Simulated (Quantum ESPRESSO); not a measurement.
# Bands by layer and vacuum level of monolayer SiS2, strain +1 %, part 3 of 5

How far below the vacuum do the levels of monolayer SiS2, strain +1 % lie, and where along the normal do they sit?

Quantum ESPRESSO 7.5; DFT, PBEsol, plane waves, ultrasoft GBRV pseudopotentials, scalar-relativistic.

So far, gap on the k-mesh (eV): step 2 (relaxation) 3.37; step 3 (self-consistent run) 3.37.

## (5) Projected DOS and spectra

projwfc.x splits the states by atom and shell, which the spectra need, since each shell has its own cross section.

File projwfc.in:

```
&projwfc
  prefix = 'pes'
  outdir = './tmp'
  filpdos = 'pes'
  ngauss = 0
  degauss = 0.00882
  DeltaE = 0.05
  Emin = -31.39
  Emax = 10.61
/
```

The run is started by

```sh
$ OMP_NUM_THREADS=1 mpirun -n 4 projwfc.x -in projwfc.in > projwfc.out
```

The log of the run:

```text
[banner, memory and clock lines left out]
Program PROJWFC v.7.5 starts

          URL

     ./tmp/pes.save/

     IMPORTANT: XC functional enforced from input :
     Exchange-correlation= PBESOL
                           (   1   4  10   8   0   0   0)
     Any further DFT definition will be discarded
     Please, verify this is what you really want

     negative rho (up, down):  1.764E-03 0.000E+00

     Gaussian broadening (read from input): ngauss,degauss=   0    0.008820

     Calling projwave ....
     one sub-group per band group will be used

     linear algebra parallelized on   4 procs

  Problem Sizes
  natomwfc =           48
  nx       =           24
  nbnd     =           49
  nkstot   =           12
  npwx     =         6303
  nkb      =          216

     Atomic states used for projection
     (read from pseudopotential files):

     state #   1: atom   1 (S  ), wfc  1 (l=0 m= 1)
     state #   2: atom   1 (S  ), wfc  2 (l=1 m= 1)
     state #   3: atom   1 (S  ), wfc  2 (l=1 m= 2)
     state #   4: atom   1 (S  ), wfc  2 (l=1 m= 3)
     state #   5: atom   2 (S  ), wfc  1 (l=0 m= 1)
     state #   6: atom   2 (S  ), wfc  2 (l=1 m= 1)
     state #   7: atom   2 (S  ), wfc  2 (l=1 m= 2)
     state #   8: atom   2 (S  ), wfc  2 (l=1 m= 3)
     state #   9: atom   3 (S  ), wfc  1 (l=0 m= 1)
     state #  10: atom   3 (S  ), wfc  2 (l=1 m= 1)
     state #  11: atom   3 (S  ), wfc  2 (l=1 m= 2)
     state #  12: atom   3 (S  ), wfc  2 (l=1 m= 3)
     state #  13: atom   4 (S  ), wfc  1 (l=0 m= 1)
     state #  14: atom   4 (S  ), wfc  2 (l=1 m= 1)
     state #  15: atom   4 (S  ), wfc  2 (l=1 m= 2)
     state #  16: atom   4 (S  ), wfc  2 (l=1 m= 3)
     state #  17: atom   5 (Si ), wfc  1 (l=0 m= 1)
     state #  18: atom   5 (Si ), wfc  2 (l=1 m= 1)
     state #  19: atom   5 (Si ), wfc  2 (l=1 m= 2)
     state #  20: atom   5 (Si ), wfc  2 (l=1 m= 3)
     state #  21: atom   6 (Si ), wfc  1 (l=0 m= 1)
     state #  22: atom   6 (Si ), wfc  2 (l=1 m= 1)
     state #  23: atom   6 (Si ), wfc  2 (l=1 m= 2)
     state #  24: atom   6 (Si ), wfc  2 (l=1 m= 3)
     state #  25: atom   7 (Si ), wfc  1 (l=0 m= 1)
     state #  26: atom   7 (Si ), wfc  2 (l=1 m= 1)
     state #  27: atom   7 (Si ), wfc  2 (l=1 m= 2)
     state #  28: atom   7 (Si ), wfc  2 (l=1 m= 3)
     state #  29: atom   8 (Si ), wfc  1 (l=0 m= 1)
     state #  30: atom   8 (Si ), wfc  2 (l=1 m= 1)
     state #  31: atom   8 (Si ), wfc  2 (l=1 m= 2)
     state #  32: atom   8 (Si ), wfc  2 (l=1 m= 3)
[...]
state #  41: atom  11 (S  ), wfc  1 (l=0 m= 1)
     state #  42: atom  11 (S  ), wfc  2 (l=1 m= 1)
     state #  43: atom  11 (S  ), wfc  2 (l=1 m= 2)
     state #  44: atom  11 (S  ), wfc  2 (l=1 m= 3)
     state #  45: atom  12 (S  ), wfc  1 (l=0 m= 1)
     state #  46: atom  12 (S  ), wfc  2 (l=1 m= 1)
     state #  47: atom  12 (S  ), wfc  2 (l=1 m= 2)
     state #  48: atom  12 (S  ), wfc  2 (l=1 m= 3)

 k =   0.0000000000  0.0000000000  0.0000000000
==== e(   1) =   -17.55840 eV ====
     psi = 0.090*[#  17]+0.090*[#  21]+0.090*[#  25]+0.090*[#  29]+0.078*[#   9]
          +0.078*[#  13]+0.078*[#  33]+0.078*[#  37]+0.062*[#   1]+0.062*[#   5]
          +0.062*[#  41]+0.062*[#  45]+0.008*[#  10]+0.008*[#  14]+0.008*[#  34]
          +0.008*[#  38]+0.002*[#   2]+0.002*[#   6]+0.002*[#  42]+0.002*[#  46]
          +0.002*[#  11]+0.002*[#  15]+0.002*[#  35]+0.002*[#  39]+0.002*[#   3]
          +0.002*[#   7]+0.002*[#  43]+0.002*[#  47]+0.001*[#  19]+0.001*[#  23]
          +0.001*[#  27]+0.001*[#  31]+0.001*[#  18]+0.001*[#  22]+0.001*[#  26]
          +0.001*[#  30]
    |psi|^2 = 0.994
==== e(   2) =   -16.75375 eV ====
     psi = 0.134*[#   9]+0.134*[#  13]+0.134*[#  33]+0.134*[#  37]+0.057*[#  17]
          +0.057*[#  21]+0.057*[#  25]+0.057*[#  29]+0.027*[#  19]+0.027*[#  23]
          +0.027*[#  27]+0.027*[#  31]+0.010*[#  10]+0.010*[#  14]+0.010*[#  34]
          +0.010*[#  38]+0.007*[#  18]+0.007*[#  22]+0.007*[#  26]+0.007*[#  30]
          +0.004*[#  11]+0.004*[#  15]+0.004*[#  35]+0.004*[#  39]+0.004*[#   4]
          +0.004*[#   8]+0.004*[#  44]+0.004*[#  48]+0.003*[#  20]+0.003*[#  24]
          +0.003*[#  28]+0.003*[#  32]+0.002*[#   3]+0.002*[#   7]+0.002*[#  43]
          +0.002*[#  47]
    |psi|^2 = 0.993
==== e(   3) =   -16.45097 eV ====
     psi = 0.150*[#   1]+0.150*[#   5]+0.150*[#  41]+0.150*[#  45]+0.052*[#  17]
          +0.052*[#  21]+0.052*[#  25]+0.052*[#  29]+0.018*[#  19]+0.018*[#  23]
          +0.018*[#  27]+0.018*[#  31]+0.014*[#  18]+0.014*[#  22]+0.014*[#  26]
          +0.014*[#  30]+0.004*[#   3]+0.004*[#   7]+0.004*[#  43]+0.004*[#  47]
          +0.003*[#  11]+0.003*[#  15]+0.003*[#  35]+0.003*[#  39]+0.003*[#  20]
[...]
+0.001*[#  38]
    |psi|^2 = 0.995
==== e(   4) =   -15.36884 eV ====
     psi = 0.108*[#   1]+0.108*[#   5]+0.108*[#  41]+0.108*[#  45]+0.072*[#   9]
[...]
+0.001*[#  38]+0.001*[#  43]+0.001*[#  47]
    |psi|^2 = 0.995
==== e(   5) =   -15.18348 eV ====
     psi = 0.190*[#   9]+0.190*[#  13]+0.190*[#  33]+0.190*[#  37]+0.040*[#  18]
[...]
|psi|^2 = 0.994
==== e(   6) =   -15.13432 eV ====
     psi = 0.102*[#   1]+0.102*[#   5]+0.102*[#  41]+0.102*[#  45]+0.090*[#   9]
[...]
|psi|^2 = 0.995
==== e(   7) =   -15.05481 eV ====
     psi = 0.192*[#   1]+0.192*[#   5]+0.192*[#  41]+0.192*[#  45]+0.041*[#  20]
[...]
+0.001*[#  46]
    |psi|^2 = 0.994
==== e(   8) =   -14.86088 eV ====
     psi = 0.108*[#   9]+0.108*[#  13]+0.108*[#  33]+0.108*[#  37]+0.095*[#   1]
[...]
+0.018*[#  30]
    |psi|^2 = 0.993
==== e(   9) =   -11.39161 eV ====
     psi = 0.123*[#  17]+0.123*[#  21]+0.123*[#  25]+0.123*[#  29]+0.059*[#   4]
[...]
+0.003*[#  32]
    |psi|^2 = 0.986
==== e(  10) =   -10.03808 eV ====
     psi = 0.082*[#   4]+0.082*[#   8]+0.082*[#  44]+0.082*[#  48]+0.068*[#  17]
[...]
|psi|^2 = 0.986
==== e(  11) =    -8.90974 eV ====
     psi = 0.076*[#  17]+0.076*[#  21]+0.076*[#  25]+0.076*[#  29]+0.054*[#  11]
[...]
+0.002*[#   9]+0.002*[#  13]+0.002*[#  33]+0.002*[#  37]
    |psi|^2 = 0.989
==== e(  12) =    -8.64570 eV ====
     psi = 0.088*[#  10]+0.088*[#  14]+0.088*[#  34]+0.088*[#  38]+0.065*[#   9]
[...]
|psi|^2 = 0.981
==== e(  13) =    -7.78599 eV ====
     psi = 0.079*[#  10]+0.079*[#  14]+0.079*[#  34]+0.079*[#  38]+0.048*[#   9]
[...]
+0.001*[#  36]+0.001*[#  40]
    |psi|^2 = 0.981
==== e(  14) =    -7.66962 eV ====
[...]
+0.002*[#  37]
    |psi|^2 = 0.983
==== e(  15) =    -7.64328 eV ====
     psi = 0.061*[#  20]+0.061*[#  24]+0.061*[#  28]+0.061*[#  32]+0.057*[#   3]
[...]
+0.001*[#  13]+0.001*[#  33]+0.001*[#  37]
    |psi|^2 = 0.983
==== e(  16) =    -7.25173 eV ====
     psi = 0.061*[#  20]+0.061*[#  24]+0.061*[#  28]+0.061*[#  32]+0.054*[#   4]
[...]
+0.002*[#  18]+0.002*[#  22]+0.002*[#  26]+0.002*[#  30]
    |psi|^2 = 0.985
[...]
+0.005*[#  44]+0.005*[#  48]
[...]
+0.001*[#   9]+0.001*[#  13]+0.001*[#  33]+0.001*[#  37]
[...]
+0.001*[#  17]+0.001*[#  21]+0.001*[#  25]+0.001*[#  29]
[...]
+0.001*[#  29]
[...]
+0.001*[#  11]+0.001*[#  15]+0.001*[#  35]+0.001*[#  39]
[...]
+0.006*[#  24]+0.006*[#  28]+0.006*[#  32]
[...]
+0.002*[#  10]+0.002*[#  14]+0.002*[#  34]+0.002*[#  38]
[...]
+0.002*[#  40]
[...]
+0.002*[#  48]
[...]
+0.003*[#  32]
[...]
+0.001*[#  28]+0.001*[#  32]
[...]
+0.002*[#  12]+0.002*[#  16]+0.002*[#  36]+0.002*[#  40]
[...]
+0.001*[#  22]+0.001*[#  26]+0.001*[#  30]
[...]
+0.001*[#  27]+0.001*[#  31]+0.001*[#  42]+0.001*[#  46]
[...]
+0.001*[#   5]+0.001*[#  41]+0.001*[#  45]
[...]
+0.004*[#  39]
[...]
+0.005*[#  20]+0.005*[#  24]+0.005*[#  28]+0.005*[#  32]
[...]
+0.003*[#  10]+0.003*[#  14]+0.003*[#  34]+0.003*[#  38]
[...]
+0.001*[#   9]+0.001*[#  13]+0.001*[#  33]+0.001*[#  37]
[...]
+0.001*[#  39]
[...]
+0.001*[#   2]+0.001*[#   6]+0.001*[#  42]+0.001*[#  46]
[...]
+0.001*[#  14]+0.001*[#  34]+0.001*[#  38]
[...]
+0.001*[#  30]
[...]
+0.002*[#  20]+0.002*[#  24]+0.002*[#  28]+0.002*[#  32]
[...]
+0.002*[#  43]+0.002*[#  47]
[...]
k =   0.0000000000  0.2252675389  0.0000000000
[...]
+0.001*[#  18]+0.001*[#  22]+0.001*[#  26]+0.001*[#  30]
[...]
+0.001*[#  38]+0.001*[#  43]+0.001*[#  47]
[...]
+0.001*[#  42]+0.001*[#  46]
[...]
+0.002*[#  17]+0.002*[#  21]+0.002*[#  25]+0.002*[#  29]
[...]
+0.001*[#  12]+0.001*[#  16]+0.001*[#  36]+0.001*[#  40]
[...]
+0.001*[#  13]+0.001*[#  33]+0.001*[#  37]
[...]
+0.004*[#  30]+0.004*[#  36]+0.004*[#  40]
[...]
+0.001*[#  45]
[...]
+0.001*[#  21]+0.001*[#  25]+0.001*[#  29]
[...]
+0.002*[#  30]
[...]
+0.003*[#  44]+0.003*[#  48]
[...]
+0.002*[#  24]+0.002*[#  28]+0.002*[#  32]
[...]
+0.001*[#  25]+0.001*[#  29]
[...]
+0.001*[#  25]+0.001*[#  29]
[...]
+0.003*[#  14]+0.003*[#  34]+0.003*[#  38]
[...]
+0.002*[#  13]+0.002*[#  33]+0.002*[#  37]
[...]
+0.003*[#   5]+0.003*[#  41]+0.003*[#  45]
[...]
+0.002*[#  13]+0.002*[#  33]+0.002*[#  37]
[...]
+0.001*[#  24]+0.001*[#  28]+0.001*[#  32]
[...]
k =   0.0000000000  0.4505350777  0.0000000000
[...]
+0.002*[#  41]+0.002*[#  45]
[...]
+0.002*[#  41]+0.002*[#  45]
[...]
+0.003*[#  28]+0.003*[#  32]
[...]
+0.002*[#  21]+0.002*[#  25]+0.002*[#  29]
[...]
+0.005*[#   5]+0.005*[#  41]+0.005*[#  45]
[...]
+0.002*[#  34]+0.002*[#  37]+0.002*[#  38]
[...]
+0.002*[#  15]+0.002*[#  35]+0.002*[#  39]
[...]
+0.006*[#  12]+0.006*[#  16]+0.006*[#  36]+0.006*[#  40
[... cut ...]
  43]
[...]
+0.001*[#   2]+0.001*[#   6]
[...]
+0.001*[#  42]+0.001*[#  46]
[...]
+0.002*[#  25]+0.002*[#  29]+0.001*[#  35]+0.001*[#  39]
[...]
+0.002*[#  17]+0.002*[#  21]+0.001*[#  11]+0.001*[#  15]
[...]
+0.001*[#  17]+0.001*[#  21]+0.001*[#  25]+0.001*[#  29]
[...]
+0.001*[#  17]+0.001*[#  21]+0.001*[#  25]+0.001*[#  29]
[...]
+0.003*[#  40]+0.001*[#  25]+0.001*[#  29]
[...]
+0.003*[#  16]+0.001*[#  17]+0.001*[#  21]
[...]
+0.001*[#  37]
[...]
+0.001*[#  32]
[...]
+0.002*[#  26]+0.002*[#  30]+0.001*[#  17]+0.001*[#  21]
[...]
+0.002*[#  18]+0.002*[#  22]+0.001*[#  25]+0.001*[#  29]
[...]
+0.001*[#  19]+0.001*[#  23]+0.001*[#  33]+0.001*[#  37]
[...]
+0.001*[#  27]+0.001*[#  31]+0.001*[#   9]+0.001*[#  13]
[...]
+0.001*[#  23]
[...]
+0.001*[#  31]
[...]
+0.002*[#  14]+0.002*[#  41]+0.002*[#  45]
    |psi|^2 = 0.971
==== e(  30) =    -3.96093 eV ====
     psi = 0.181*[#  12]+0.181*[#  16]+0.131*[#  36]+0.131*[#  40]+0.062*[#   2]
[...]
+0.002*[#   5]+0.002*[#  34]+0.002*[#  38]
    |psi|^2 = 0.971
==== e(  31) =    -3.58567 eV ====
     psi = 0.146*[#   2]+0.146*[#   6]+0.064*[#   3]+0.064*[#   7]+0.057*[#  12]
[...]
+0.002*[#  38]
    |psi|^2 = 0.983
==== e(  32) =    -3.58567 eV ====
     psi = 0.146*[#  42]+0.146*[#  46]+0.064*[#  43]+0.064*[#  47]+0.057*[#  36]
[...]
+0.002*[#  14]
    |psi|^2 = 0.983
==== e(  33) =     0.53201 eV ====
     psi = 0.047*[#  26]+0.047*[#  30]+0.044*[#  27]+0.044*[#  31]+0.043*[#  17]
[...]
+0.001*[#  43]+0.001*[#  47]
    |psi|^2 = 0.840
==== e(  34) =     0.53203 eV ====
     psi = 0.047*[#  18]+0.047*[#  22]+0.044*[#  19]+0.044*[#  23]+0.043*[#  25]
[...]
+0.001*[#   3]+0.001*[#   7]
    |psi|^2 = 0.840
==== e(  35) =     0.64014 eV ====
     psi = 0.082*[#  25]+0.082*[#  29]+0.081*[#  17]+0.081*[#  21]+0.046*[#  35]
[...]
+0.002*[#  13]
    |psi|^2 = 0.886
==== e(  36) =     0.64017 eV ====
     psi = 0.082*[#  17]+0.082*[#  21]+0.081*[#  25]+0.081*[#  29]+0.046*[#  11]
[...]
+0.021*[#  35]+0.021*[#  39]+0.018*[#   4]+0.018*[#   8]+0.018*[#  44]
          +0.018*[#  48]+0.017*[#   2]+0.017*[#   6]+0.016*[#  43]+0.016*[#  47]
          +0.012*[#  12]+0.012*[#  16]+0.010*[#  34]+0.010*[#  38]+0.009*[#  20]
          +0.009*[#  24]+0.008*[#  27]+0.008*[#  31]+0.006*[#   3]+0.006*[#   7]
          +0.006*[#  28]+0.006*[#  32]+0.006*[#  36]+0.006*[#  40]+0.005*[#   1]
          +0.005*[#   5]+0.004*[#  19]+0.004*[#  23]+0.003*[#   9]+0.003*[#  13]
          +0.003*[#  18]+0.003*[#  22]+0.003*[#  42]+0.003*[#  46]+0.002*[#  33]
          +0.002*[#  37]
    |psi|^2 = 0.886
==== e(  37) =     1.38825 eV ====
     psi = 0.056*[#  28]+0.056*[#  32]+0.041*[#  18]+0.041*[#  20]+0.041*[#  22]
          +0.041*[#  24]+0.037*[#  17]+0.037*[#  21]+0.037*[#   3]+0.037*[#   7]
          +0.034*[#  19]+0.034*[#  23]+0.032*[#  11]+0.032*[#  15]+0.024*[#  2
```

The job ended after 3.8 s (4 MPI ranks of Intel Xeon at 2.70GHz, shared host; 14 s of CPU time).

Numbers from this step:

```yaml
zero_of_energy: valence-band maximum
gap_from_the_dos_mesh: 3.37 eV
share_of_occupied_states_in_no_projected_shell: 0.0158 of the occupied states in the window
```

The DOS has structure finer than the step of the table below, so its rows give means over 1 eV, whole bins alone (the curve runs from -14.4 to 6.29 eV). Peaks (eV: height): total -11.7: 19.9, -1.5: 15.4, -0.7: 15.2, -0.3: 16.1; S 3p -4.3: 7.16, -1.5: 13.6, -0.7: 14.1, -0.3: 15.4; S 3s -13.6: 3.58, -12.4: 3.92, -11.7: 15.0; Si 3p -11.7: 4.52, -4.3: 3.93, 5.2: 5.46, 5.9: 5.72; Si 3s -13.7: 1.97, -7.2: 1.40, -6.7: 1.72, 4.1: 3.54.

Table of DOS by E, zero at the valence-band maximum; means over each step; values in states/eV/cell:

```csv
E (eV),total,S 3p,S 3s,Si 3p,Si 3s
-13,2.18,0.130,1.28,0.322,0.433
-12,9.09,0.154,6.63,2.00,0.250
-11,1.52,0.0153,1.20,0.297,0.00193
-10,0,0,0,0,0
-9,0,0,0,0,0
-8,0.681,0.308,0.0245,0.0285,0.311
-7,2.80,1.25,0.322,0.173,1.02
-6,2.16,0.994,0.483,0.155,0.497
-5,2.55,1.24,0.655,0.221,0.401
-4,8.06,4.78,0.504,2.53,0.0876
-3,5.03,3.33,0.206,1.33,0.0674
-2,9.59,7.70,0.513,1.13,0.0541
-1,9.77,9.03,0.157,0.303,0.0305
0,7.35,7.04,0.0338,0.105,0.0182
1,0,0,0,0,0
2,0,0,0,0,0
3,0.611,0.151,0.0449,0.227,0.101
4,8.02,2.69,0.422,1.85,1.97
5,8.20,2.25,0.453,3.01,0.639
```

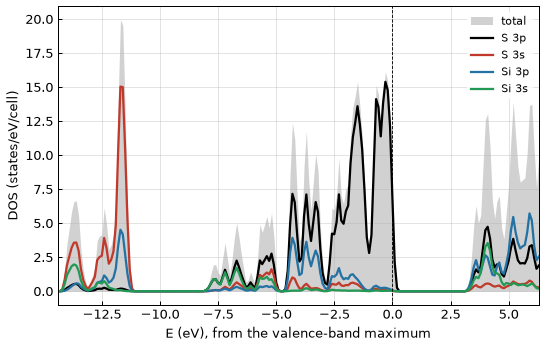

DOS, plotted against E.

This run's widths, added to any smearing of the DOS itself: Gaussian 0.1 eV, Lorentzian 0.05 eV plus 0.05 an eV of depth. Table of intensity by binding energy, zero at the valence-band maximum; values in % of the maximum within 13 eV:

```csv
binding energy (eV),21.2 eV,100 eV,1486.7 eV,8047.8 eV
0,49.2,49.2,22.2,4.05
2,43.6,49.7,27.5,10.9
4,26.8,35.7,20.6,9.56
6,6.60,11.7,13.2,10.5
8,2.45,4.53,5.30,4.20
10,0.236,3.05,5.46,5.34
12,-,39.4,74.3,74.0
14,-,15.4,29.1,28.3
```

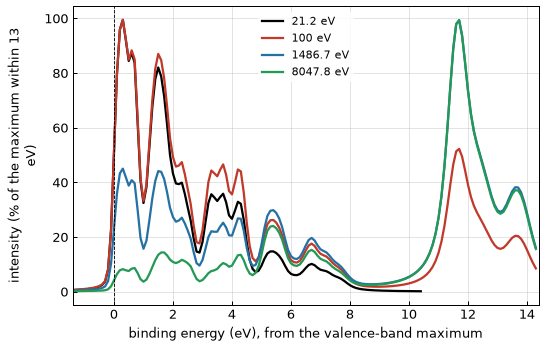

Intensity, plotted against binding energy.

Maxima picked by a test of local sharpness, so broad peaks and shoulders can be missing; peaks within 0.45 eV of a curve's cut are left out. Valence peaks, by row, the first 40 of 41 rows:

```csv
photon energy (eV),binding energy (eV),height (% of the maximum within 13 eV),main shell,its share (%)
21.2,6.68,10.21,S 3p,90.79
21.2,5.38,14.84,S 3p,94.35
21.2,4.23,33.39,S 3p,95.61
21.2,3.68,36.05,S 3p,95.66
21.2,3.33,35.81,S 3p,96.08
21.2,2.28,40.34,S 3p,98.01
21.2,1.53,82.13,S 3p,99.32
21.2,0.6303,88.57,S 3p,99.73
21.2,0.2803,100,S 3p,99.82
100,13.63,20.57,S 3s,67.14
100,11.68,52.57,S 3s,85.08
100,6.68,17.64,S 3p,51.78
100,5.38,26.37,S 3p,52.23
100,4.23,45.47,S 3p,69.03
100,3.68,46.74,S 3p,72.53
100,3.33,44.61,S 3p,75.87
100,2.28,47.78,S 3p,81.45
100,1.53,87.37,S 3p,91.77
100,0.6303,89.59,S 3p,96.99
100,0.2803,100,S 3p,98.15
1487,13.63,38.44,S 3s,77.74
1487,11.68,100,S 3s,96.7
1487,6.68,19.73,Si 3s,42.92
1487,5.38,29.97,S 3s,56.7
1487,4.23,27.37,S 3p,50.38
1487,3.68,25.27,S 3p,58.93
1487,3.33,22.3,S 3p,66.62
1487,2.28,27.21,S 3p,62.73
1487,1.53,44.54,S 3p,79.09
1487,0.6303,41.51,S 3p,91.86
1487,0.2803,45.26,S 3p,95.23
8048,13.63,37.35,S 3s,81.62
8048,11.68,100,S 3s,98.63
8048,6.68,15.36,Si 3s,49.2
8048,5.38,24.14,S 3s,71.79
8048,4.28,13.78,S 3s,78.41
8048,3.73,10.57,S 3s,64.79
8048,2.33,11.73,S 3s,72.41
8048,1.68,14.51,S 3s,64.12
8048,0.6803,8.892,S 3p,62.34
```

(Part 3 of 5 ends here.)

[Logs are printed without paths, hosts, clocks, repeated set-up lines and the standing remarks that a program may print on its own settings, such as how far it seeks lower states.]

[Hosts, paths, dates, database ids (printed as entryN), source tags and the programs' standing remarks are cut or masked in the printed files.]

[Maps of the electrostatic potential energy from the unnamed code leave out the sawtooth potential of an applied field or a dipole correction, so their vacuum need not be flat; work functions include it.]
